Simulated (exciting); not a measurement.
```xyz
4
Lattice="2.3100 4.6200 -2.3100 -2.3100 0.0000 -2.3100 -2.3100 0.0000 2.3100" Properties=species:S:1:pos:R:3 pbc="T T T"
Hf   -2.4050    0.0448    0.0950
Hf   -0.0950    2.3548    0.0950
B    -0.0422    2.3724   -2.2804
B    -0.0422    0.0624    0.0296
```

Space group P1.

Theory: Kohn-Sham DFT of a periodic cell, LDA-HL, all-electron LAPW+lo, shipped species files in exciting sodium.

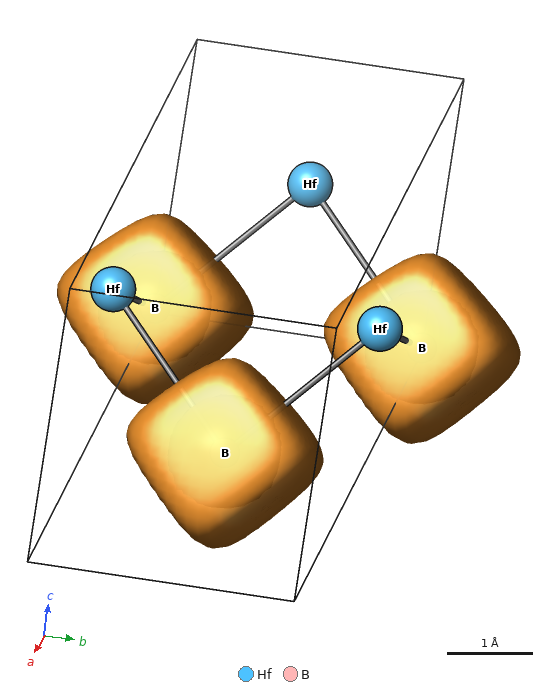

HfB. Isosurface of the ELF at 0.6 (orange), seen at an oblique angle. Only the valence region is drawn (cores and ρ < 0.01 e/Å³ removed). Sticks mark near contacts.

**What do the ELF domains correspond to?**

At this value the surface marks out two regions wrapped around B (the valence shell of each), counted in one cell of 4 atoms. Any copies at cell faces, edges or corners count once. Along the contacts the grid gives the following. Hf–B (2.25 Å): the ELF peaks at about 0.70 in the valence shell of B, 0.8 Å from its nucleus, and is about 0.25 at the midpoint. Hf–B (2.29 Å): the ELF peaks at about 0.70 in the valence shell of B, 0.8 Å from its nucleus, and is about 0.25 at the midpoint.

Timing: the exciting run behind this (2 atoms in its input) took 3.1 min of wall time on one thread of Arm Neoverse V2. The command was `OMP_NUM_THREADS=1 exciting_smp`. The host was shared with other jobs, which can slow a run.
